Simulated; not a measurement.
# BN: band gap by functional

BN (space group P6₃/mmc, No. 194), with a = 2.498 Å and c = 6.636 Å. Every run used the same cell, in the unnamed code. The cell is the measured one.

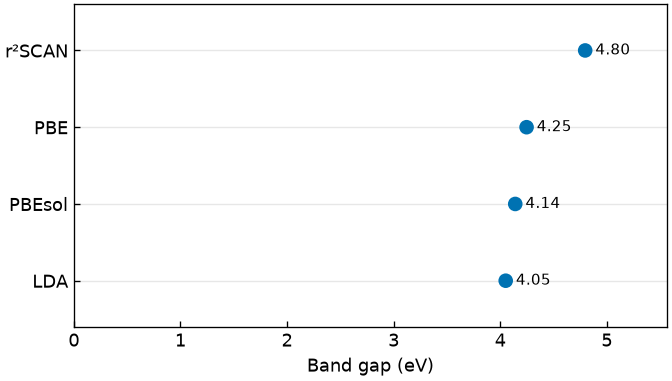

LDA gives the smallest gap, 4.05 eV, and r²SCAN the largest, 4.80 eV.

Unless a measurement is named, the values are calculated.

Wall times in the study that this comes from, which may hold more runs than are used here (PBEsol, BN, 4 atoms), all on 4 threads of Intel Xeon Platinum 8259CL at 2.50GHz (Skylake/Cascade Lake), shared host:

| program | run | k-mesh | cutoff | dense mesh | runs | wall time |
| --- | --- | --- | --- | --- | --- | --- |
| unnamed code | SCF | 9×9×4 | 420 eV | – | 1 | 0.59 s |
| unnamed code | SCF | 12×12×4 | 420 eV | – | 2 | 0.73 to 0.84 s each |
| unnamed code | SCF, dense-mesh levels and bands, from a saved state | 12×12×4 | 420 eV | 30×30×10 | 1 | 3.5 s |
| unnamed code | SCF and states at listed k-points, from a saved state | 12×12×4 | 420 eV | – | 6 | 0.79 to 2.4 s each |
| BoltzTraP2 | BoltzTraP2 interpolation and integration | – | – | 30×30×10 | 1 | 12 s |
| unnamed code | SCF and states at listed k-points | 9×9×4 | 420 eV | – | 8 | 0.65 to 0.97 s each |
| unnamed code | relaxation of atoms and states at listed k-points | 9×9×4 | 420 eV | – | 4 | 2.4 to 3.6 s each |
| unnamed code | cell relaxation | 12×12×4 | 420 eV | – | 1 | 9.3 s |
| unnamed code | SCF, dense-mesh levels and bands, from a saved state | 12×12×4 | 420 eV | 24×24×8 | 1 | 2.1 s |
| BoltzTraP2 | BoltzTraP2 interpolation and integration | – | – | 24×24×8 | 2 | 6.9 to 7.6 s each |
| unnamed code | SCF | 12×12×4 | 1142.9 eV | – | 1 | 1.8 s |
| unnamed code | SCF, dense-mesh levels and bands, from a saved state | 12×12×4 | 1142.9 eV | 24×24×8 | 1 | 6.3 s |
| unnamed code | SCF and states at listed k-points, from a saved state | 12×12×4 | 1142.9 eV | – | 3 | 1.6 to 5.5 s each |
